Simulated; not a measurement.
# The vacancy V_S in ZnS (F-43m) at charge +1

Aim: the structure, spin and electronic states of V_S in ZnS (F-43m) with charge +1. The model is a cell of 54 host atoms with 1 S taken out.

Calculated with an electronic-structure code; plane-wave PAW DFT, r2SCAN; relaxation and single points of a defect supercell at fixed charge in a uniform background.

## 1. The structure

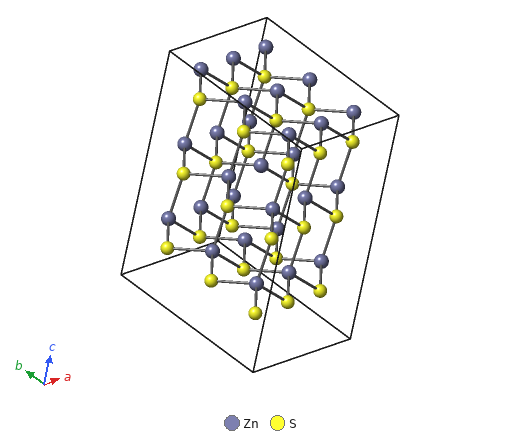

The cell as given, from a free direction (zinc blue, sulfur yellow).

The cell holds 53 atoms: 27 Zn and 26 S. Cell: a = 11.435 Å, b = 11.435 Å, c = 11.435 Å, α = 60.0°, β = 60.0°, γ = 60.0°. It derives from ZnS (space group F-43m). Nearest the centre at fractional (0.250, 0.583, 0.583): Zn34 at 2.33 Å, Zn16 at 2.33 Å, Zn28 at 2.33 Å, Zn32 at 2.33 Å, S15 at 3.81 Å, S11 at 3.81 Å, S51 at 3.81 Å, S6 at 3.81 Å. The cell carries charge +1.

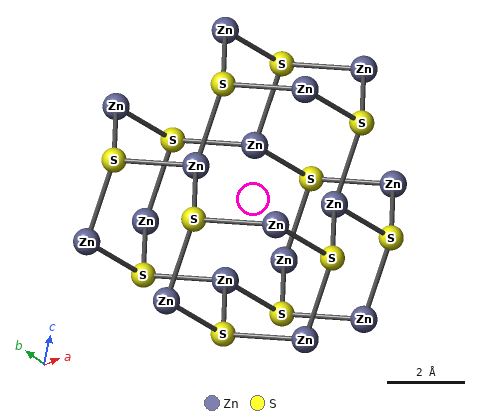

The atoms within 5 Å of the centre. A ring marks the centre wherever it is empty.

The host's dielectric constants go in as inputs: 6.09 for the electrons alone, 9.21 with the ions, computed on the host (DFPT, PBEsol, on the r2SCAN cell), and a cell off the functional's own equilibrium shifts the ionic part.

The cell's shortest repeat is 11.4 Å.

Spin is on, and the cell's moment is fixed at 1 μB.

## 2. Geometry, r2SCAN

Random displacements of about 0.05 Å break the site symmetry at the start, so that the relaxation can reach a distorted minimum if there is one. Forces are taken at one point at (¼, ¼, ¼). The cell holds 1 electron fewer than the neutral one, with a uniform background that keeps it neutral on the whole. The electron count is odd, so at least one spin is unpaired; this run locks the moment at 1 μB.

Contents of qp1_M1.relax/input.yaml:

```yaml
crystal:
  lattice:
    - [0.0, 8.08548368, 8.08548368]
    - [8.08548368, 0.0, 8.08548368]
    - [8.08548368, 8.08548368, 0.0]
  atoms:
    - { symbol: Zn, position: [0.0, 0.0, 0.0] }
    - { symbol: S, position: [0.25, 0.25, 0.25] }
    - { symbol: Zn, position: [0.0, 0.0, 0.33333333] }
    - { symbol: S, position: [0.25, 0.25, 0.58333333] }
    - { symbol: Zn, position: [0.0, 0.0, 0.66666667] }
    - { symbol: S, position: [0.25, 0.25, 0.91666667] }
    - { symbol: Zn, position: [0.0, 0.33333333, 0.0] }
    - { symbol: S, position: [0.25, 0.58333333, 0.25] }
    - { symbol: Zn, position: [0.0, 0.33333333, 0.33333333] }
    - { symbol: Zn, position: [0.0, 0.33333333, 0.66666667] }
    - { symbol: S, position: [0.25, 0.58333333, 0.91666667] }
    - { symbol: Zn, position: [0.0, 0.66666667, 0.0] }
    - { symbol: S, position: [0.25, 0.91666667, 0.25] }
    - { symbol: Zn, position: [0.0, 0.66666667, 0.33333333] }
    - { symbol: S, position: [0.25, 0.91666667, 0.58333333] }
    - { symbol: Zn, position: [0.0, 0.66666667, 0.66666667] }
    - { symbol: S, position: [0.25, 0.91666667, 0.91666667] }
    - { symbol: Zn, position: [0.33333333, 0.0, 0.0] }
    - { symbol: S, position: [0.58333333, 0.25, 0.25] }
    - { symbol: Zn, position: [0.33333333, 0.0, 0.33333333] }
    - { symbol: S, position: [0.58333333, 0.25, 0.58333333] }
    - { symbol: Zn, position: [0.33333333, 0.0, 0.66666667] }
    - { symbol: S, position: [0.58333333, 0.25, 0.91666667] }
    - { symbol: Zn, position: [0.33333333, 0.33333333, 0.0] }
    - { symbol: S, position: [0.58333333, 0.58333333, 0.25] }
    - { symbol: Zn, position: [0.33333333, 0.33333333, 0.33333333] }
    - { symbol: S, position: [0.58333333, 0.58333333, 0.58333333] }
    - { symbol: Zn, position: [0.33333333, 0.33333333, 0.66666667] }
    - { symbol: S, position: [0.58333333, 0.58333333, 0.91666667] }
    - { symbol: Zn, position: [0.33333333, 0.66666667, 0.0] }
    - { symbol: S, position: [0.58333333, 0.91666667, 0.25] }
    - { symbol: Zn, position: [0.33333333, 0.66666667, 0.33333333] }
    - { symbol: S, position: [0.58333333, 0.91666667, 0.58333333] }
    - { symbol: Zn, position: [0.33333333, 0.66666667, 0.66666667] }
    - { symbol: S, position: [0.58333333, 0.91666667, 0.91666667] }
    - { symbol: Zn, position: [0.66666667, 0.0, 0.0] }
    - { symbol: S, position: [0.91666667, 0.25, 0.25] }
    - { symbol: Zn, position: [0.66666667, 0.0, 0.33333333] }
    - { symbol: S, position: [0.91666667, 0.25, 0.58333333] }
    - { symbol: Zn, position: [0.66666667, 0.0, 0.66666667] }
    - { symbol: S, position: [0.91666667, 0.25, 0.91666667] }
    - { symbol: Zn, position: [0.66666667, 0.33333333, 0.0] }
    - { symbol: S, position: [0.91666667, 0.58333333, 0.25] }
    - { symbol: Zn, position: [0.66666667, 0.33333333, 0.33333333] }
    - { symbol: S, position: [0.91666667, 0.58333333, 0.58333333] }
    - { symbol: Zn, position: [0.66666667, 0.33333333, 0.66666667] }
    - { symbol: S, position: [0.91666667, 0.58333333, 0.91666667] }
    - { symbol: Zn, position: [0.66666667, 0.66666667, 0.0] }
    - { symbol: S, position: [0.91666667, 0.91666667, 0.25] }
    - { symbol: Zn, position: [0.66666667, 0.66666667, 0.33333333] }
    - { symbol: S, position: [0.91666667, 0.91666667, 0.58333333] }
    - { symbol: Zn, position: [0.66666667, 0.66666667, 0.66666667] }
    - { symbol: S, position: [0.91666667, 0.91666667, 0.91666667] }
  host:
    repeats: [3, 3, 3]
    atoms:
      - { symbol: Zn, position: [0.0, 0.0, 0.0] }
      - { symbol: S, position: [0.75, 0.75, 0.75] }
total_charge: 1
basis:
  ecutwfc: 500
  xc_grid: 2
hamiltonian:
  xc: r2scan
  pseudopotentials: { kind: paw, paw: { folder: soft_1 } }
kpoints:
  mp_grid: { grid: [1, 1, 1], shift: [0.25, 0.25, 0.25] }
magnetization:
  spin_polarized: true
  initial_magnetization: 1
  spin_locking: { lock_magnetization: hard }
scf:
  occupations: { method: fixed }
  max_iter: 60
output:
  forces: true
  charged_corrections:
    epsilon: 6.09
    static_epsilon: 9.21
    defect_position: [0.25, 0.583333, 0.583333]
relax:
  f_tol: 0.02
  max_steps: 80
  random_displacement: { amplitude: 0.05, seed: 298 }
checkpoint:
  write: "../qp1_M1.relax.run"
  compress: false
  write_wavefunctions: true
  write_every: 100000
```

Run with:

```sh
$ dft run input.yaml --threads 8 --pin off --max-ram 15073MiB --backend cpu --events-out ev --progress --plain --runs-dir out
```

Numbers of over 12 decimals in the logs are rounded to 6 here.

The log of the run:

```text
[... repeated set-up lines and file paths are left out, and long positions are rounded to six places ...]
Warning: This run holds its total moment fixed (magnetization.spin_locking.lock_magnetization: hard) and mixes its density by anderson or broyden (scf.mixing.algorithm, typed or taken by auto). [...]
Engine: dft, aarch64-unknown-linux-gnu
Pseudopotentials: kind: paw
Pseudopotential: Zn, paw, valence charge 12, recommended cutoff 500 eV (meta_gga), soft_1/Zn.paw
Pseudopotential: S, paw, valence charge 6, recommended cutoff 500 eV (meta_gga), soft_1/S.paw
Functional definition: r2SCAN
  parameter k0 = 0.174
  parameter k1 = 0.065
  parameter a1 = 4.9479
  exchange = r2scan_x(k0 = k0, k1 = k1, a1 = a1)
  correlation = r2scan_c
Crystal: 53 atoms, lattice volume = 1057.178 Å³
Basis set: ecut = 500 eV, 26813 PW (Γ), exchange–correlation on 180×180×180 points (8 copies of the dense FFT grid, shifted against one another)
Bands: 293, of which v1, the nominal top of the filled ones, is band 240 counted from 1 (239 counted from 0)
Symmetry: 1 space group operations
k-points: 1
Non-local potential: Zn, projectors of the file, l = 0: 2, l = 1: 2, l = 2: 3, l = 3: 1
Non-local potential: S, projectors of the file, l = 0: 2, l = 1: 2, l = 2: 1
PAW form: soft (Blöchl's): semilocal exchange-correlation on the pseudo side does not see the compensation charge
PAW frozen core: Zn, regenerated for the run's functional (the file was generated under x = pbe(κ = 0.804, μ = 0.219515), c = pbe(β = 0.066725))
PAW frozen core: S, regenerated for the run's functional (the file was generated under x = pbe(κ = 0.804, μ = 0.219515), c = pbe(β = 0.066725))
PAW one-centre angular grid: Zn, 590 points (default); XC on 160 Gauss nodes
PAW one-centre angular grid: S, 302 points (default); XC on 160 Gauss nodes
Initial density: superposition of atomic densities (chi_scale 0.1, normalization cell, long waves kept (reshape's long-wave potential 0.16 eV rms))
Starting moments: Σ|m| = 1 μB on 53 of 53 sites
Initial wavefunctions: pseudopotential atomic-orbital guess
Functional: x = r2scan, c = r2scan; τ floored in thin density (d = 2e-4 eV/Å³)
SCF iter   1: F=—  HF=-113399.590543 eV  |F-HF|=—  |Δ(HF+E_count)|=         —  Δρ=3.17e-2 (↑2.94e-2 ↓3.17e-2)  dr2=2.10e1  dr2_τ=9.70e-2  dr2_m=3.63e-2  M=1.000 μB ∫|m|=1.036 μB  β_m=1.20  ethr=3.10e-3  ⟨swp⟩=5.0  Hψ=2138  notcnv=0  defer=98
preconditioner: auto → Resta (q_TF=auto, 2.391 Å⁻¹)  ε∞=5.4  [insulator: Δε(μ)=1.046 eV  Ē_g=11.910 eV  n_scr=258 (ndim 8)  ℏωp=25.0 eV  f_vac=0.002  ε∞_Penn≈5.4]
spin=Collinear: Resta preconditioning applied to the charge; magnetization (m = ρ↑ − ρ↓) channel mixes plain (no charge-response kernel on spin).
SCF iter   2: F=—  HF=-113396.863363 eV  |F-HF|=—  |Δ(HF+E_count)|=    2.73e0  Δρ=1.70e-2 (↑1.69e-2 ↓1.70e-2)  dr2=7.52e0  dr2_τ=1.38e-2  dr2_m=1.47e-3  M=1.000 μB ∫|m|=1.106 μB  β_m=1.20  ethr=3.10e-3  ⟨swp⟩=2.0  Hψ=1009  notcnv=0  defer=98  κ⁻¹=1.0e0(r=1)
SCF iter   3: F=—  HF=-113396.542204 eV  |F-HF|=—  |Δ(HF+E_count)|=   3.21e-1  Δρ=5.81e-3 (↑5.79e-3 ↓5.81e-3)  dr2=1.31e0  dr2_τ=4.14e-3  dr2_m=4.06e-3  M=1.000 μB ∫|m|=1.094 μB  β_m=1.20  ethr=1.57e-3  ⟨swp⟩=2.5  Hψ=998  notcnv=0  defer=101  κ⁻¹=2.0e-2(r=2)
SCF iter   4: F=—  HF=-113396.556537 eV  |F-HF|=—  |Δ(HF+E_count)|=   1.43e-2  Δρ=2.17e-3 (↑2.17e-3 ↓1.99e-3)  dr2=1.19e-1  dr2_τ=9.09e-4  dr2_m=1.07e-2  M=1.000 μB ∫|m|=1.102 μB  β_m=1.20  ethr=2.73e-4  ⟨swp⟩=3.0  Hψ=1019  notcnv=0  defer=103  κ⁻¹=9.1e-3(r=3)
SCF iter   5: F=—  HF=-113396.620726 eV  |F-HF|=—  |Δ(HF+E_count)|=   6.42e-2  Δρ=1.71e-3 (↑1.71e-3 ↓1.68e-3)  dr2=6.61e-2  dr2_τ=2.95e-4  dr2_m=4.46e-5  M=1.000 μB ∫|m|=1.089 μB  β_m=1.20  ethr=2.49e-5  ⟨swp⟩=2.5  Hψ=905  notcnv=0  defer=103  κ⁻¹=1.6e-3(r=4)
SCF iter   6: F=—  HF=-113396.616362 eV  |F-HF|=—  |Δ(HF+E_count)|=   4.36e-3  Δρ=7.90e-4 (↑7.52e-4 ↓7.90e-4)  dr2=1.54e-2  dr2_τ=5.04e-5  dr2_m=7.64e-5  M=1.000 μB ∫|m|=1.085 μB  β_m=1.20  ethr=1.38e-5  ⟨swp⟩=3.5  Hψ=945  notcnv=0  defer=103  κ⁻¹=8.4e-4(r=5)
SCF iter   7: F=—  HF=-113396.611303 eV  |F-HF|=—  |Δ(HF+E_count)|=   5.06e-3  Δρ=2.42e-4 (↑2.42e-4 ↓2.40e-4)  dr2=1.29e-3  dr2_τ=1.51e-5  dr2_m=3.40e-6  M=1.000 μB ∫|m|=1.086 μB  β_m=1.20  ethr=3.21e-6  ⟨swp⟩=2.0  Hψ=571  notcnv=0  defer=103  κ⁻¹=3.2e-5(r=6)
SCF iter   8: F=—  HF=-113396.614817 eV  |F-HF|=—  |Δ(HF+E_count)|=   3.51e-3  Δρ=1.59e-4 (↑1.59e-4 ↓1.53e-4)  dr2=4.80e-4  dr2_τ=2.95e-6  dr2_m=1.33e-6  M=1.000 μB ∫|m|=1.086 μB  β_m=1.20  ethr=2.69e-7  ⟨swp⟩=2.0  Hψ=1016  notcnv=0  defer=103  κ⁻¹=1.6e-5(r=7)
SCF iter   9: F=—  HF=-113396.616581 eV  |F-HF|=—  |Δ(HF+E_count)|=   1.76e-3  Δρ=1.40e-4 (↑1.27e-4 ↓1.40e-4)  dr2=4.70e-4  dr2_τ=1.03e-6  dr2_m=6.01e-7  M=1.000 μB ∫|m|=1.086 μB  β_m=1.20  ethr=1.00e-7  ⟨swp⟩=2.0  Hψ=1047  notcnv=0  defer=103  κ⁻¹=9.9e-7(r=8)
SCF iter  10: F=—  HF=-113396.616344 eV  |F-HF|=—  |Δ(HF+E_count)|=   2.37e-4  Δρ=7.80e-5 (↑7.61e-5 ↓7.80e-5)  dr2=1.70e-4  dr2_τ=3.89e-7  dr2_m=5.27e-8  M=1.000 μB ∫|m|=1.086 μB  β_m=1.20  ethr=9.80e-8  ⟨swp⟩=1.0  Hψ=488  notcnv=0  defer=103  κ⁻¹=5.6e-7(r=8)
SCF iter  11: F=—  HF=-113396.616122 eV  |F-HF|=—  |Δ(HF+E_count)|=   2.23e-4  Δρ=2.92e-5 (↑2.85e-5 ↓2.92e-5)  dr2=9.26e-6  dr2_τ=3.84e-8  dr2_m=3.69e-8  M=1.000 μB ∫|m|=1.086 μB  β_m=1.20  ethr=3.55e-8  ⟨swp⟩=2.0  Hψ=875  notcnv=0  defer=103  κ⁻¹=8.6e-7(r=8)
SCF iter  12: F=-113396.616159 eV  HF=-113396.616157 eV  |F-HF|=1.80e-6  |Δ(HF+E_count)|=   3.57e-5  Δρ=9.54e-6 (↑9.54e-6 ↓9.24e-6)  dr2=2.10e-6  dr2_τ=1.51e-8  dr2_m=4.42e-8  M=1.000 μB ∫|m|=1.086 μB  ethr=1.93e-9  ⟨swp⟩=4.0  Hψ=1915  notcnv=0
SCF 1 converged in 12 iterations: F = -113396.616159 eV  dr2 = 2.10e-6
  greatest PAW one-centre occupation: 0.984 electrons in one spin orbital (limit 2), on the Zn atom at site 33 (counted from 0), in its partial waves of l = 2
relax step   1: F+E_penalty+E_count = -113396.61615926 eV  Δ(F+E_penalty+E_count) = +0.000e0 eV  max|allowed force component| = 9.063e-1 eV/Å  Δτ_max = 0.0000 Å  (12 SCF iters, dr2 threshold 1.00e-5 eV, accepted)
[... the SCF cycles and remarks between the steps are left out from here to the last step ...]
relax step   2: F+E_penalty+E_count = -113397.29685568 eV  Δ(F+E_penalty+E_count) = -6.807e-1 eV  max|allowed force component| = 4.805e-1 eV/Å  Δτ_max = 0.1593 Å  (9 SCF iters, dr2 threshold 5.13e-5 eV, accepted)
relax step   3: F+E_penalty+E_count = -113397.43749000 eV  Δ(F+E_penalty+E_count) = -1.406e-1 eV  max|allowed force component| = 2.057e-1 eV/Å  Δτ_max = 0.2000 Å  (10 SCF iters, dr2 threshold 1.44e-5 eV, accepted)
[...]
SCF iter   5: F=—  HF=-113397.519826 eV  |F-HF|=—  |Δ(HF+E_count)|=   6.56e-4  Δρ=1.87e-5 (↑1.75e-5 ↓1.87e-5)  dr2=1.79e-5  dr2_τ=4.14e-8  dr2_m=2.99e-8  M=1.000 μB ∫|m|=1.090 μB  β_m=1.20  ethr=7.03e-9  ⟨swp⟩=2.0  Hψ=894  notcnv=0  defer=99  κ⁻¹=4.8e-4(r=4)
SCF iter   6: F=—  HF=-113397.519833 eV  |F-HF|=—  |Δ(HF+E_count)|=   7.15e-6  Δρ=7.75e-6 (↑7.75e-6 ↓6.51e-6)  dr2=4.23e-6  dr2_τ=5.43e-9  dr2_m=3.68e-8  M=1.000 μB ∫|m|=1.090 μB  β_m=1.20  ethr=3.75e-9  ⟨swp⟩=2.0  Hψ=911  notcnv=0  defer=99  κ⁻¹=1.3e-4(r=5)
SCF iter   7: F=—  HF=-113397.519833 eV  |F-HF|=—  |Δ(HF+E_count)|=   3.41e-8  Δρ=3.29e-6 (↑3.29e-6 ↓3.08e-6)  dr2=4.52e-7  dr2_τ=1.87e-9  dr2_m=9.29e-9  M=1.000 μB ∫|m|=1.090 μB  β_m=1.20  ethr=8.84e-10  ⟨swp⟩=2.5  Hψ=964  notcnv=0  defer=99  κ⁻¹=3.5e-5(r=6)
SCF iter   8: F=—  HF=-113397.519834 eV  |F-HF|=—  |Δ(HF+E_count)|=   3.61e-7  Δρ=2.06e-6 (↑2.02e-6 ↓2.06e-6)  dr2=1.84e-7  dr2_τ=7.17e-10  dr2_m=5.75e-10  M=1.000 μB ∫|m|=1.090 μB  β_m=1.20  ethr=2.09e-11  ⟨swp⟩=4.5  Hψ=2032  notcnv=0  κ⁻¹=8.3e-6(r=7)
SCF iter   9: F=—  HF=-113397.519834 eV  |F-HF|=—  |Δ(HF+E_count)|=   2.65e-7  Δρ=1.01e-6 (↑9.53e-7 ↓1.01e-6)  dr2=3.05e-8  dr2_τ=1.23e-10  dr2_m=5.43e-10  M=1.000 μB ∫|m|=1.090 μB  β_m=1.20  ethr=2.09e-11  ⟨swp⟩=4.0  Hψ=1979  notcnv=0  κ⁻¹=1.5e-6(r=8)
SCF iter  10: F=-113397.519834 eV  HF=-113397.519834 eV  |F-HF|=2.76e-9  |Δ(HF+E_count)|=   2.18e-8  Δρ=6.19e-7 (↑6.19e-7 ↓6.16e-7)  dr2=1.35e-8  dr2_τ=3.54e-11  dr2_m=5.90e-11  M=1.000 μB ∫|m|=1.090 μB  ethr=6.36e-12  ⟨swp⟩=3.0  Hψ=1500  notcnv=0
SCF 6 converged in 10 iterations: F = -113397.519834 eV  dr2 = 1.35e-8
relax step   6: F+E_penalty+E_count = -113397.51983409 eV  Δ(F+E_penalty+E_count) = -6.677e-4 eV  max|allowed force component| = 1.021e-2 eV/Å  Δτ_max = 0.0299 Å  (10 SCF iters, accepted)
NSCF: frozen V_eff on 1 k-points
the band table was solved once a step of the walk had ended and its energy, with any forces and stress, was formed, with the checks that follow a solve (2581 applications of the Hamiltonian). They found nothing against the state; [...]
iter 1 solved again at ethr=2.82e-12 eV; its pass at ethr=3.10e-3 eV (dr2=1.35e-8 eV) is discarded
SCF iter   1: F=—  HF=-113397.519834 eV  |F-HF|=—  |Δ(HF+E_count)|=         —  Δρ=6.19e-7 (↑6.19e-7 ↓6.16e-7)  dr2=1.35e-8  dr2_τ=3.56e-11  dr2_m=5.88e-11  M=1.000 μB ∫|m|=1.090 μB  β_m=1.20  ethr=2.82e-12  ⟨swp⟩=2.0  Hψ=2068  notcnv=0
SCF iter   2: F=-113397.519834 eV  HF=-113397.519834 eV  |F-HF|=2.20e-9  |Δ(HF+E_count)|=   1.34e-9  Δρ=4.85e-7 (↑4.73e-7 ↓4.85e-7)  dr2=8.72e-9  dr2_τ=2.18e-11  dr2_m=4.57e-12  M=1.000 μB ∫|m|=1.090 μB  ethr=2.82e-12  ⟨swp⟩=2.0  Hψ=1073  notcnv=0
SCF 7 converged in 2 iterations: F = -113397.519834 eV  dr2 = 8.72e-9
NSCF: frozen V_eff on 1 k-points
the band table was solved once a step of the walk had ended and its energy, with any forces and stress, was formed, with the checks that follow a solve (1784 applications of the Hamiltonian). They found nothing against the state; [...]
SCF converged after 2 iterations
Stability not checked: this state was not tested for a lower state beside it, because the mixer in use, unlike msr1, does not test its closes by its own steps (another_mixer; see scf.mixing.algorithm and scf.lower_state_search)
Magnetization: 1.0000 μB (240.0000 up, 239.0000 down)
Absolute magnetization: 1.1034 μB (∫|ρ↑−ρ↓|, with the PAW one-centre terms)
Spin contamination: 0.0027 ħ² per cell (⟨S²⟩ above its minimum at these occupations)
Per-site moments (μB) at R_I (Å): [(-5.413934538870076e-6, 0.958613), (0.00098524, 0.957418), (-0.000165286, 0.953545), [... 50 left out ...]
Free energy (F): -113397.519834 eV
Harris-Foulkes:  -113397.519834 eV  (|F-HF|=2.20e-9)
Internal energy: -113397.519834 eV  (E = F + TS)
E sigma→0 (E₀):  -113397.519834 eV
Fermi energy:    6.450910 (↑ 6.450910, ↓ 5.306110) eV
--- Per-component energies (eV) ---
  E_band       = -130.288677
  E_kinetic    = 6687.283858
  E_local      = -61928.203842  (includes V_loc(G=0)·N_el)
  E_nonlocal   = 23203.373495
  E_hartree    = 23728.886523
  E_xc         = -4061.565562
  E_vxc        = -3688.364978  (∫ρ·V_xc dr)
  E_paw        = -67782.370861  (= ΣΔE_a)
  E_vpaw       = -12041.269094  (= ΣTr[D̂ρ^β])
  E_aug_tail   = 0.001884  (compensation charges beyond the density's cutoff)
  E_vtau       = 179.116995  (kinetic-family band-sum trace: ∫τ·v_τ [+ j·A + Jᵃ·Aᵃ] dr)
  E_ewald      = -33237.140740
  E_core_change = -7.784590  (= ΣΔE_core)
  E_smearing   = -0.000000  (= −TS)
  E_closure    = 0.000000  (closes the sum)
  E_deformation_potential = 11.696562  (in the stress; not in F)
  Σ components = -113397.519834   (vs F -113397.519834, Δ=0.00e0)
--- Forces (eV/Å), atoms counted from 1 ---
  atom   1  Zn    -0.00078679    -0.00200096    -0.00346947
  atom   2  S      0.00270297     0.00248320     0.00158768
  [... 8 atoms left out ...]
  atom  11  S     -0.00438165    -0.00336468     0.00072658
  [... 1 atom left out ...]
  atom  13  S      0.00120044    -0.00080996     0.00318692
  [... 1 atom left out ...]
  atom  15  S     -0.00274213     0.00299841    -0.00294093
  atom  16  Zn    -0.00582403     0.00230312     0.00044926
  [... 10 atoms left out ...]
  atom  27  S      0.00040113    -0.00276708    -0.00477085
  atom  28  Zn     0.00128244    -0.00221492    -0.00073906
  [... 3 atoms left out ...]
  atom  32  Zn     0.00186635    -0.00064439    -0.00334790
  [... 1 atom left out ...]
  atom  34  Zn     0.00358206     0.00198603     0.00218626
  [... 12 atoms left out ...]
  atom  47  S      0.00258669     0.00337483    -0.00102880
  [... 3 atoms left out ...]
  atom  51  S      0.00356227    -0.00245406     0.00071160
  [... 2 atoms left out ...]
  max |Σ_I F_I| component: 4.32e-4 eV/Å
--- Charged-cell corrections in eV (Makov–Payne, q = +1.000 e, ε = 9.210) ---
  F (periodic)     = -113397.519834  (uncorrected; the corrections below are reported, never added to it)
  E_corr1          = +0.221642  (monopole, q²α_M/2εL)
  F Makov-Payne    = -113397.298192  (F + E_corr1; no measured alignment; for a localised charge, not one spread in a band: unchecked)
  no potential alignment in this run, which stands beside a crystal: run the host's input off dft write-host-input, and read the two finished runs by dft place-levels (neither reads a slab, a wire or a sheet, whose cell leaves a vacuum)
--- Band table (eV) ---
  k-point 0 ↑: bands = ["-8.2477", "-7.8794", "-7.7103", "-7.7097", [... 285 left out ...] "12.5144", "12.7264", "12.7401", "12.7403"]
  k-point 0 ↓: bands = ["-8.2381", "-7.8685", "-7.6976", "-7.6970", [... 285 left out ...] "12.5268", "12.7439", "12.7508", "12.7509"]
--- Relaxed structure (6 steps of the walk, 6 accepted, 0 SCFs on fresh bases) ---
  F+E_penalty+E_count = -113397.51983409 eV   max|allowed force component| = 1.021e-2 eV/Å
  atoms:
    - { symbol: Zn, position: [-0.000147, 0.000161, -0.000413] }
    - { symbol: S, position: [0.249728, 0.250206, 0.249588] }
    [... 8 atoms left out ...]
    - { symbol: S, position: [0.249065, 0.582592, 0.918056] }
    [... 1 atom left out ...]
    - { symbol: S, position: [0.249385, 0.916794, 0.251382] }
    [... 1 atom left out ...]
    - { symbol: S, position: [0.249064, 0.918731, 0.581962] }
    - { symbol: Zn, position: [-0.017624, 0.672336, 0.671675] }
    [... 10 atoms left out ...]
    - { symbol: S, position: [0.585177, 0.582568, 0.581929] }
    - { symbol: Zn, position: [0.338481, 0.316913, 0.671313] }
    [... 3 atoms left out ...]
    - { symbol: Zn, position: [0.338621, 0.672038, 0.315870] }
    [... 1 atom left out ...]
    - { symbol: Zn, position: [0.343281, 0.676796, 0.676128] }
    [... 12 atoms left out ...]
    - { symbol: S, position: [0.918454, 0.582857, 0.916272] }
    [... 3 atoms left out ...]
    - { symbol: S, position: [0.918475, 0.916917, 0.582228] }
    [... 2 atoms left out ...]
```

The job ended after 3.2 min (8 threads of Arm Neoverse V2, shared host; peak memory 4.9 GiB; 25 min of CPU time).

(Part 1 of 2 ends here.)

[Logs are printed without paths, hosts, clocks, repeated set-up lines and the standing remarks that a program may print on its own settings, such as how far it seeks lower states.]

[Hosts, paths, dates, database ids (printed as entryN), source tags and the programs' standing remarks are cut or masked in the printed files.]

[A defect's name tells the site on which it was built; relaxed atoms can leave that site.]

[For some hosts the program warned that the k-mesh of the response run may be too coarse for force constants and the static dielectric constant; such warnings are not shown here.]
